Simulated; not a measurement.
# How the magnetic order of CoO melts

CoO, tetragonal, space group I4/mmm (No. 139); a = 3.016 Å and c = 4.214 Å. Classical Heisenberg spins (640 of them), simulated by Monte Carlo with exchange couplings computed with PBEsol with a Hubbard term (U − J = 3.5 eV on Co, a chosen value on which the result depends).

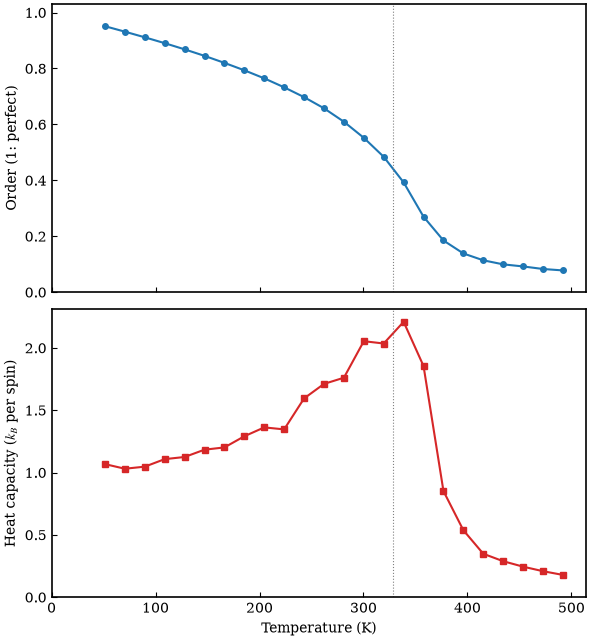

The heat capacity peaks near 328 K, where the antiferromagnetic order breaks down. Mean-field theory with the same couplings puts the transition at 431 K, about 30 % higher, because it leaves out the fluctuations of neighbouring spins. Couplings and temperature belong to the order that was computed; the real material may order differently. Above the peak a little order remains because the simulated piece of crystal is finite, and the scatter of the points is statistical. Towards low temperature the heat capacity tends to one k_B per spin, not to zero: the spins are classical vectors.

Measured cost: 39 min on 4 threads of Arm Neoverse V1, shared host (SCF, exchange couplings and bands, from a saved state, PBEsol+U, spin-polarised, CoO, 4 atoms, k-mesh 14×7×14, cutoff 420 eV). The earlier runs whose files it reads are not counted.
